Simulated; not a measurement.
# Heat capacity of AlN from its phonons

AlN in the cubic space group F4̄3m; a = 4.406 Å. The phonons behind the curve were computed with PBE by linear response on a 4 × 4 × 4 mesh of wavevectors (a plane-wave cutoff of 420 eV and 8 × 8 × 8 k-points).

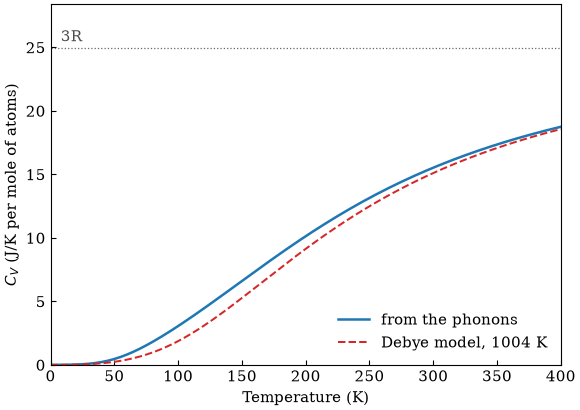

At 300 K the heat capacity is 15.5 J/K per mole of atoms, 62 % of the classical 3R = 24.9. Half of 3R is reached at 238 K. The highest phonon frequency is 867 cm⁻¹, which corresponds to 1247 K: far below that temperature the stiffest modes are hardly excited. The dashed line is a Debye model with 1004 K, taken from the second moment of the spectrum. It departs most near 132 K, where it is 1.4 J/K lower than the sum over the computed modes. The calculation is harmonic and at constant volume, so a measured heat capacity at constant pressure lies somewhat higher at high temperature.

AlN normally takes another structure (P6₃mc).

Run time: 26 s on 2 threads of Intel Xeon Platinum 8488C (Sapphire Rapids), shared host (DFPT phonons, PBE, AlN, 2 atoms, k-mesh 8×8×8, cutoff 420 eV, q-mesh 4×4×4).
